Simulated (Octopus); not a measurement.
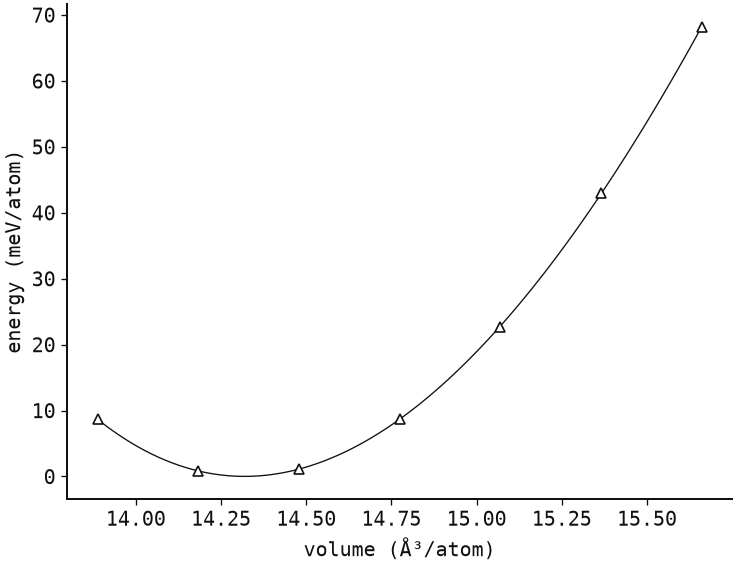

The figure shows the energy against volume for AlPt, space group Pm-3m (No. 221).

Structure:
```cif
data_structure
_symmetry_space_group_name_H-M 'P 1'
_symmetry_Int_Tables_number 1
_cell_length_a 3.0915
_cell_length_b 3.0915
_cell_length_c 3.0915
_cell_angle_alpha 90.000
_cell_angle_beta 90.000
_cell_angle_gamma 90.000
_cell_volume 29.55
loop_
_atom_site_label
_atom_site_type_symbol
_atom_site_fract_x
_atom_site_fract_y
_atom_site_fract_z
_atom_site_occupancy
Pt1 Pt 0.50000 0.50000 0.50000 1
Al1 Al 0.00000 0.00000 0.00000 1
```

Calculation (Octopus 16.4): DFT on a real-space grid with pseudopotentials, no spin polarisation; energies at scaled volumes of the given cell, shape and fractions fixed, counted from the fit's minimum, third-order Birch-Murnaghan fit. Level: PBEsol.

k mesh 9×9×9; occupations Fermi–Dirac; smearing width 0.05 eV; potentials pseudodojo_pbesol; program settings grid points 27,27,27.

This calculation gives: equilibrium volume 14.32 Å³/atom and bulk modulus 203 GPa.

Now Pt is replaced by Rh on all its sites, which gives AlRh in the same structure. Predict the effect.

The equilibrium volume falls from 14.32 to 13.12 Å³/atom (−8.4 %) and the bulk modulus rises from 203 to 221 GPa (+8.9 %).

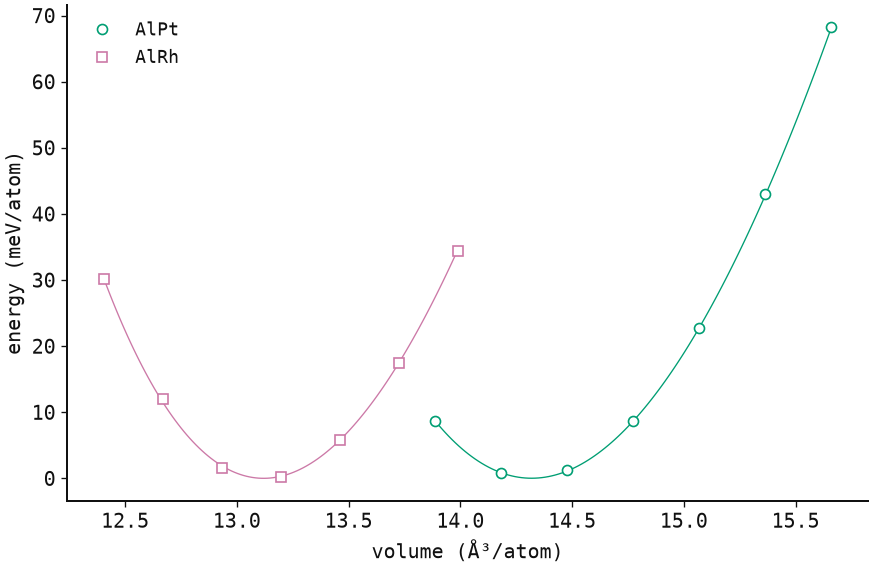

The two results together.

For AlPt, limits of the calculation: spin-orbit coupling left out, heavy elements.

V0 and the bulk modulus come from third-order Birch–Murnaghan fits.

Time and hardware: 16 timed runs behind this (PBEsol equation of state; inputs of 2 atoms) needed 2.6 to 37 min of wall time each (median 4.9 min), on one thread of Arm Neoverse V2 or Intel Xeon Platinum 8259CL (Skylake/Cascade Lake). The hosts were shared, so the times are rough.
